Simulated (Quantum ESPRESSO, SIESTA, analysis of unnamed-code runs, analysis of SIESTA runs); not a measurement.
# Levels of V_S in K2S (Fm-3m), rung by rung (SIESTA), part 5 of 5

Question: at which Fermi levels does V_S in K2S (Fm-3m) change its charge, and how much of the answer depends on the basis and the mesh? The model is a cell of 54 host atoms with 1 S taken out.

SIESTA 5.4.2; SIESTA numerical-orbital DFT, PBEsol, DZP basis, PseudoDojo 0.4.1 potentials converted to PSML; charged supercells in a uniform background, point-charge correction with alignment at far sites.

So far. Step 8 (SIESTA, PBEsol, SZP, mesh 300 Ry, energy shift 0.005 …): Against the first level the gap goes from 2.10 to 1.93 eV, and the level that moves most, (+1/0), from 1.36 to 1.08 eV; counted from the conduction bottom it moves by 0.11 eV, so it follows the conduction band more closely, by this count alone (no common zero is set between the two levels of method).

## (10) SIESTA, PBEsol, DZP, mesh 300 Ry, energy shift 0.005 Ry, without orbitals at the vacancy, k = ¼

Level of this step: SIESTA numerical-orbital DFT, PBEsol, DZP basis, PseudoDojo 0.4.1 potentials converted to PSML; single point of a defect supercell at fixed charge in a uniform background (SIESTA).

Basis functions at the vacant site are taken away. Electrons trapped in a vacancy have no atom to sit on, so a basis that only follows atoms may describe them poorly.

Input file defect.fdf:

```
SystemName                      K36S17
SystemLabel                     defect
NumberOfSpecies                 2
NumberOfAtoms                   53
%block ChemicalSpeciesLabel
  1   19 K
  2   16 S
%endblock ChemicalSpeciesLabel
LatticeConstant                 1.0 Ang
%block LatticeVectors
     0.000000000     7.413878000     7.413878000
    11.120817000     0.000000000    11.120817000
    11.120817000    11.120817000     0.000000000
%endblock LatticeVectors
AtomicCoordinatesFormat         Fractional
%block AtomicCoordinatesAndAtomicSpecies
     0.375404276     0.249985096     0.250242720  1
     0.123813947     0.082415033     0.083827519  1
[... 1 atom line left out ...]
     0.372311225     0.247649071     0.579860544  1
[... 8 atom lines left out ...]
     0.371922225     0.590767027     0.580510137  1
[... 3 atom lines left out ...]
     0.114897561     0.418455272     0.752244237  1
[... 13 atom lines left out ...]
     0.886536911     0.246926957     0.581401304  1
[... 3 atom lines left out ...]
     0.627623762     0.075170017     0.753614056  1
[... 8 atom lines left out ...]
     0.629442985     0.418880870     0.752898506  1
[... 8 atom lines left out ...]
     0.499598186     0.666646344     0.666719900  2
%endblock AtomicCoordinatesAndAtomicSpecies
%block kgrid.MonkhorstPack
    1   0   0  0.25
    0   1   0  0.25
    0   0   1  0.25
%endblock kgrid.MonkhorstPack
XC.Functional                   GGA
XC.Authors                      PBEsol
PAO.BasisSize                   DZP
PAO.EnergyShift                 0.005 Ry
Mesh.Cutoff                     300 Ry
NetCharge                       -1.0
Spin                            polarized
%block DM.InitSpin
     7   0.200
    13   0.200
    17   0.200
    31   0.200
    41   0.200
%endblock DM.InitSpin
Spin.Fix                        true
Spin.Total                      1.0
OccupationFunction              FD
ElectronicTemperature           0.01 eV
MaxSCFIterations                150
SCF.MustConverge                true
SCF.Mixer.Method                Pulay
SCF.Mixer.Weight                0.1
SCF.Mixer.History               10
SCF.DM.Tolerance                1.0e-4
SCF.H.Tolerance                 1.0e-3 eV
WriteForces                     true
Charge.Mulliken                 end
SaveRho                         true
SaveElectrostaticPotential      true
Charge.Hirshfeld                end
Charge.Voronoi                  end
```

Run with:

```sh
> OMP_NUM_THREADS=1 siesta defect.fdf > defect.out
```

Output:

```text
Version         : 5.4.2

                           ***********************
                           *  WELCOME TO SIESTA  *
                           ***********************

[...]
reinit: Reading from file defect.fdf

reinit: -----------------------------------------------------------------------
reinit: System Name: K36S17
reinit: -----------------------------------------------------------------------
reinit: System Label: defect
reinit: -----------------------------------------------------------------------

[...]
initatom: Reading input for the pseudopotentials and atomic orbitals ----------
Species number:   1 Atomic number:   19 Label: K
Species number:   2 Atomic number:   16 Label: S

[... pseudopotential checks and orbital generation ...]

prinput: Basis input

PAO.BasisType split

%block ChemicalSpeciesLabel
    1   19 K                       # Species index, atomic number, species label
    2   16 S                       # Species index, atomic number, species label
%endblock ChemicalSpeciesLabel

%block PAO.Basis                 # Define Basis set
# WARNING: This information might be incomplete!
K                     4                    # Species label, number of l-shells
 n=3   0   1                         # n, l, Nzeta
   3.714
   1.000
 n=4   0   2                         # n, l, Nzeta
  10.978      8.237
   1.000      1.000
 n=3   1   1                         # n, l, Nzeta
   4.378
   1.000
 n=4   1   1                         # n, l, Nzeta
  10.978
   1.000
S                     2                    # Species label, number of l-shells
 n=3   0   2                         # n, l, Nzeta
   4.781      3.173
   1.000      1.000
 n=3   1   2 P   1                   # n, l, Nzeta, Polarization, NzetaPol
   5.984      4.012
   1.000      1.000
[...]
Tot    0.001927   -0.004465   -0.001445
   Max    0.029854
   Res    0.010639    sqrt( Sum f_i^2 / 3N )
   Max    0.029854    constrained
[...]
Stress tensor Voigt[x,y,z,yz,xz,xy] (kbar):       -2.56       -2.68       -2.68        0.10       -0.33       -0.36
(Free)E + p*V (eV/cell)   -34513.3872
Target enthalpy (eV/cell)   -34516.4074
[...]
siesta: Final energy (eV):
siesta:  Band Struct. =   -7978.910115
siesta:       Kinetic =   11828.448333
siesta:       Hartree =    8395.919623
siesta:         Exch. =   -7054.940290
siesta:         Corr. =    -621.321556
siesta:   Exch.-corr. =   -7676.261846
siesta:  Ion-electron =  -29414.667888
siesta:       Ion-ion =  -17649.845607
siesta:         Total =  -34516.407384
siesta:      Fermi_up =      -3.362995
siesta:      Fermi_dn =      -4.358371
[...]
siesta: Stress tensor (static) (eV/Ang**3):
siesta:    -0.001598   -0.000222   -0.000205
siesta:    -0.000222   -0.001673    0.000063
siesta:    -0.000205    0.000063   -0.001670
[...]
siesta: Cell volume =       1833.786703 Ang**3
[...]
siesta: Pressure (static):
siesta:                Solid            Molecule  Units
siesta:           0.00001794          0.00001467  Ry/Bohr**3
siesta:           0.00164699          0.00134662  eV/Ang**3
siesta:           2.63877003          2.15751968  kBar
[...]
mulliken: Qtot =      214.000

[...]
mulliken: Qtot =      213.000

Mulliken Atomic Populations:
Atom #   charge [q] valence [e]      Sz [e]  Species
     1     0.394233    8.605767    0.009285  K
     2     0.407755    8.592245    0.036028  K
     3    -0.886125    6.886125   -0.005298  S
     4     0.283859    8.716141    0.047681  K
[...]
6    -0.881356    6.881356   -0.000946  S
[...]
9    -0.868570    6.868570    0.003471  S
[...]
50    -0.869875    6.869875    0.005775  S
    51     0.408928    8.591072    0.036182  K
    52     0.395114    8.604886    0.009021  K
    53    -0.866187    6.866187   -0.000797  S
 Total    -1.000000                1.000000

[...]
Job completed
```

On the kept structures the largest force at this level is 0.07 eV/Å, so they are close to rest here too.

By state, in eV; the first energy still holds the atoms taken out or put in:

```
charge  moment (μB)  energy over the host, electrons at the valence top  point-charge term  potential shift at far sites  its spread  correction
    −1            1                                             305.876              0.267                         0.118       0.063       0.149
     0            0                                             303.181              0.000                             -           -       0.000
    +1            1                                             301.509              0.267                         0.054       0.014       0.321
```

Against the first level the gap goes from 2.10 to 2.10 eV, and the level that moves most, (+1/0), from 1.36 to 1.35 eV.

## (11) SIESTA, PBEsol, DZP, mesh 180 Ry, energy shift 0.005 Ry, with orbitals at the vacancy, k = ¼

The real-space mesh goes from 300 to 180 Ry on the same structures. Too coarse a mesh makes energies depend on where atoms sit against the grid.

Input file defect.fdf:

```
SystemName                      K36S17
SystemLabel                     defect
NumberOfSpecies                 3
NumberOfAtoms                   54
%block ChemicalSpeciesLabel
  1   19 K
  2   16 S
  3  -16 S_ghost
%endblock ChemicalSpeciesLabel
LatticeConstant                 1.0 Ang
%block LatticeVectors
     0.000000000     7.413878000     7.413878000
    11.120817000     0.000000000    11.120817000
    11.120817000    11.120817000     0.000000000
%endblock LatticeVectors
AtomicCoordinatesFormat         Fractional
%block AtomicCoordinatesAndAtomicSpecies
     0.375404276     0.249985096     0.250242720  1
     0.123813947     0.082415033     0.083827519  1
     0.000165298    -0.000111458    -0.000004811  2
[... 1 atom line left out ...]
     0.125293605     0.082726791     0.416325572  1
[... 8 atom lines left out ...]
     0.124283877     0.417974012     0.416091417  1
[... 3 atom lines left out ...]
     0.000793579     0.332999050     0.666524636  2
[... 13 atom lines left out ...]
     0.626102089     0.082866798     0.416092586  1
[... 3 atom lines left out ...]
     0.500305710    -0.000470964     0.666563302  2
[... 8 atom lines left out ...]
     0.875087033     0.916464276     0.250072499  1
[... 8 atom lines left out ...]
     0.500000000     0.333333333     0.666666667  3
%endblock AtomicCoordinatesAndAtomicSpecies
%block kgrid.MonkhorstPack
    1   0   0  0.25
    0   1   0  0.25
    0   0   1  0.25
%endblock kgrid.MonkhorstPack
XC.Functional                   GGA
XC.Authors                      PBEsol
PAO.BasisSize                   DZP
PAO.EnergyShift                 0.005 Ry
Mesh.Cutoff                     180 Ry
NetCharge                       -1.0
Spin                            polarized
%block DM.InitSpin
     7   0.200
    13   0.200
    17   0.200
    31   0.200
    41   0.200
%endblock DM.InitSpin
Spin.Fix                        true
Spin.Total                      1.0
OccupationFunction              FD
ElectronicTemperature           0.01 eV
MaxSCFIterations                150
SCF.MustConverge                true
SCF.Mixer.Method                Pulay
SCF.Mixer.Weight                0.1
SCF.Mixer.History               10
SCF.DM.Tolerance                1.0e-4
SCF.H.Tolerance                 1.0e-3 eV
WriteForces                     true
Charge.Mulliken                 end
SaveRho                         true
SaveElectrostaticPotential      true
Charge.Hirshfeld                end
Charge.Voronoi                  end
```

Output:

```text
Version         : 5.4.2

                           ***********************
                           *  WELCOME TO SIESTA  *
                           ***********************

[...]
reinit: Reading from file defect.fdf

reinit: -----------------------------------------------------------------------
reinit: System Name: K36S17
reinit: -----------------------------------------------------------------------
reinit: System Label: defect
reinit: -----------------------------------------------------------------------

[...]
initatom: Reading input for the pseudopotentials and atomic orbitals ----------
Species number:   1 Atomic number:   19 Label: K
Species number:   2 Atomic number:   16 Label: S
Species number:   3 Atomic number:  -16 Label: S_ghost (floating PAOs)

[... pseudopotential checks and orbital generation ...]

prinput: Basis input

PAO.BasisType split

%block ChemicalSpeciesLabel
    1   19 K                       # Species index, atomic number, species label
    2   16 S                       # Species index, atomic number, species label
    3  -16 S_ghost                 # Species index, atomic number, species label
%endblock ChemicalSpeciesLabel

%block PAO.Basis                 # Define Basis set
# WARNING: This information might be incomplete!
K                     4                    # Species label, number of l-shells
 n=3   0   1                         # n, l, Nzeta
   3.714
   1.000
 n=4   0   2                         # n, l, Nzeta
  10.978      8.237
   1.000      1.000
 n=3   1   1                         # n, l, Nzeta
   4.378
   1.000
 n=4   1   1                         # n, l, Nzeta
  10.978
   1.000
S                     2                    # Species label, number of l-shells
 n=3   0   2                         # n, l, Nzeta
[...]
Res    0.008445    sqrt( Sum f_i^2 / 3N )
   Max    0.025545    constrained
[...]
Stress tensor Voigt[x,y,z,yz,xz,xy] (kbar):       -2.68       -2.80       -2.80       -0.02       -0.37       -0.39
(Free)E + p*V (eV/cell)   -34513.3715
Target enthalpy (eV/cell)   -34516.5320
[...]
siesta: Final energy (eV):
siesta:  Band Struct. =   -7979.918987
siesta:       Kinetic =   11827.579661
siesta:       Hartree =    8394.937406
siesta:         Exch. =   -7054.727080
siesta:         Corr. =    -621.396787
siesta:   Exch.-corr. =   -7676.123867
siesta:  Ion-electron =  -29413.126686
siesta:       Ion-ion =  -17649.798552
siesta:         Total =  -34516.532038
siesta:      Fermi_up =      -3.362276
siesta:      Fermi_dn =      -4.246905
[...]
siesta: Stress tensor (static) (eV/Ang**3):
siesta:    -0.001674   -0.000246   -0.000231
siesta:    -0.000246   -0.001749   -0.000010
siesta:    -0.000231   -0.000010   -0.001748
[...]
siesta: Cell volume =       1833.786703 Ang**3
[...]
siesta: Pressure (static):
siesta:                Solid            Molecule  Units
siesta:           0.00001877          0.00001647  Ry/Bohr**3
siesta:           0.00172352          0.00151254  eV/Ang**3
siesta:           2.76138369          2.42335857  kBar
[...]
mulliken: Qtot =      214.000

[...]
mulliken: Qtot =      213.000

Mulliken Atomic Populations:
Atom #   charge [q] valence [e]      Sz [e]  Species
     1     0.387840    8.612160    0.010651  K
     2     0.408200    8.591800    0.034288  K
     3    -0.878126    6.878126   -0.005291  S
     4     0.284732    8.715268    0.045468  K
[...]
6    -0.874433    6.874433   -0.000914  S
[...]
9    -0.866335    6.866335    0.003842  S
[...]
50    -0.869263    6.869263    0.006151  S
    51     0.409198    8.590802    0.034438  K
    52     0.388753    8.611247    0.010427  K
    53    -0.866147    6.866147   -0.000473  S
    54     5.963696    0.036304    0.029186  S_ghost
 Total     5.000000                1.000000

[...]
Job completed
```

On the kept structures the largest force at this level is 0.05 eV/Å, so they are close to rest here too.

By state, in eV; the first energy still holds the atoms taken out or put in:

```
charge  moment (μB)  energy over the host, electrons at the valence top  point-charge term  potential shift at far sites  its spread  correction
    −1            1                                             305.777              0.267                         0.116       0.063       0.150
     0            0                                             303.086              0.000                             -           -       0.000
    +1            1                                             301.409              0.267                         0.051       0.014       0.318
```

Against the first level the gap goes from 2.10 to 2.10 eV, and the level that moves most, (+1/0), from 1.36 to 1.36 eV.

## (12) Side by side

Gap and levels in eV, each above its own valence top; later rows of the first program name only what differs from the first row:

```
                                                                             level of method   gap  (+1/0)  (0/−1)           runs
SIESTA, PBEsol, DZP, mesh 300 Ry, energy shift 0.005 Ry, with orbitals at the vacancy, k = ¼  2.10    1.36    2.84    relaxations
                                                                SIESTA, energy shift 0.02 Ry  1.73    1.14    2.50  single points
                                                                SIESTA, energy shift 0.01 Ry  2.03    1.31    2.78  single points
                                                               SIESTA, energy shift 0.002 Ry  2.10    1.37    2.83  single points
                                                                                 SIESTA, SZP  1.93    1.08    2.69  single points
                                                                                 SIESTA, TZP  2.07    1.37    2.81  single points
                                                     SIESTA, without orbitals at the vacancy  2.10    1.35    2.84  single points
                                                                         SIESTA, mesh 180 Ry  2.10    1.36    2.84  single points
```

Values below zero or above the gap of their row lie outside the gap.

Formation energies in eV with the Fermi level at the valence top and the elements as references, each run at its own level:

```
                                                                             level of method    +1     0    −1
SIESTA, PBEsol, DZP, mesh 300 Ry, energy shift 0.005 Ry, with orbitals at the vacancy, k = ¼  2.30  3.65  6.50
                                                                SIESTA, energy shift 0.01 Ry  2.24  3.55  6.33
                                                               SIESTA, energy shift 0.002 Ry  2.31  3.68  6.51
                                                                                 SIESTA, SZP  2.70  3.78  6.47
                                                                                 SIESTA, TZP  2.22  3.59  6.40
                                                     SIESTA, without orbitals at the vacancy  2.40  3.75  6.59
                                                                         SIESTA, mesh 180 Ry  2.29  3.65  6.49
```

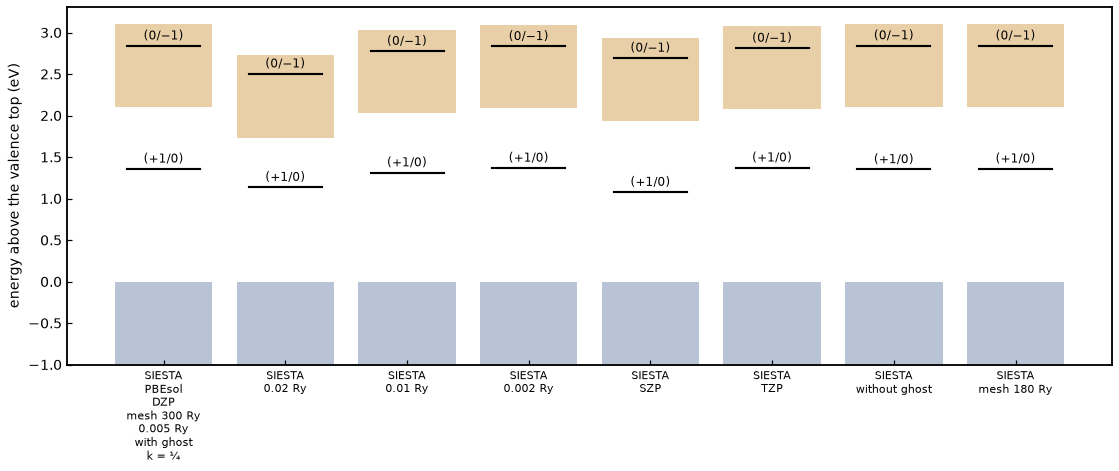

Transition levels between the valence band (below) and the conduction band (above), by level of method.

## (13) Outcome

| Item | Value |
| --- | --- |
| gap of the host (SIESTA, PBEsol) | 2.10 eV |
| largest shift of a level that keeps clear of the band edges, SIESTA, energy shift 0.02 Ry | 0.22 eV |
| largest shift of a level that keeps clear of the band edges, SIESTA, energy shift 0.01 Ry | 0.04 eV |
| largest shift of a level that keeps clear of the band edges, SIESTA, energy shift 0.002 Ry | 0.01 eV |
| largest shift of a level that keeps clear of the band edges, SIESTA, SZP | 0.28 eV |
| largest shift of a level that keeps clear of the band edges, SIESTA, TZP | 0.01 eV |
| largest shift of a level that keeps clear of the band edges, SIESTA, without orbitals at the vacancy | 0.01 eV |
| largest shift of a level that keeps clear of the band edges, SIESTA, mesh 180 Ry | 0.00 eV |
| level (plus 1/0), SIESTA, PBEsol, DZP, mesh 300 Ry, energy shift 0.005 Ry, with orbitals at the vacancy, k = ¼ | 1.36 eV above the valence top |

At the level trusted most (SIESTA, PBEsol, DZP, mesh 300 Ry, energy shift 0.005 Ry, with orbitals at the vacancy, k = ¼) the charge changes at 1.36 eV (+1/0) above the valence top, in a gap of 2.10 eV. As the energy shift falls from 0.01 to 0.002 Ry, the formation energy at charge +1 goes 2.24, 2.30, 2.31 eV; the last step changes it by 0.01 eV. The levels that keep clear of the band edges move by at most 0.22 eV (energy shift 0.02 Ry), 0.04 eV (energy shift 0.01 Ry), 0.01 eV (energy shift 0.002 Ry), 0.28 eV (SZP), 0.01 eV (TZP), 0.01 eV (without orbitals at the vacancy) and 0.00 eV (mesh 180 Ry). Of the charges placed (−1, 0 and +1), the lowest changes at 1.36 eV (+1/0) above the valence top, in a gap of 2.10 eV. (0/−1) reaches a band edge before or after the correction; the carrier may then sit in a band, where the point-charge correction doesn't apply and the value depends on how these k-points fill the band, which is not corrected here. Run too, but set aside: Quantum ESPRESSO, plane waves, PBEsol, k = ¼ (fewer than two charges were obtained). No levels were formed for SIESTA numerical-orbital DFT, PBEsol, TZDP basis, PseudoDojo 0.4.1 potentials converted to PSML (a run was refused). The formation energy turns negative for some Fermi levels (K-rich), which would push the Fermi level away from there. Only the charges −1, 0 and +1 were placed; others may be stable too. SIESTA's default basis gives K no d functions, which their compounds' conduction bands and lattices need. Limits: one k-point off the zone centre stands for the whole zone; PBEsol makes the gap too small and tends to spread out bound carriers.

[Logs are printed without paths, hosts, clocks, repeated set-up lines and the standing remarks that a program may print on its own settings, such as how far it seeks lower states.]

[Hosts, paths, dates, database ids (printed as entryN), source tags and the programs' standing remarks are cut or masked in the printed files.]

[For some hosts the program warned that the k-mesh of the response run may be too coarse for force constants and the static dielectric constant; such warnings are not shown here.]

[Charge tables in the logs are Mulliken or Hirshfeld populations, whose sizes and signs can differ; where basis functions stand at a vacancy, SIESTA counts their charge against the missing atom's valence.]

[In relaxation paths of CP2K, step 0 can be the structure after the first move, since the trajectory file begins there, and the last row can be the final structure solved once more.]

[This study's Quantum ESPRESSO runs used version 7.5.]
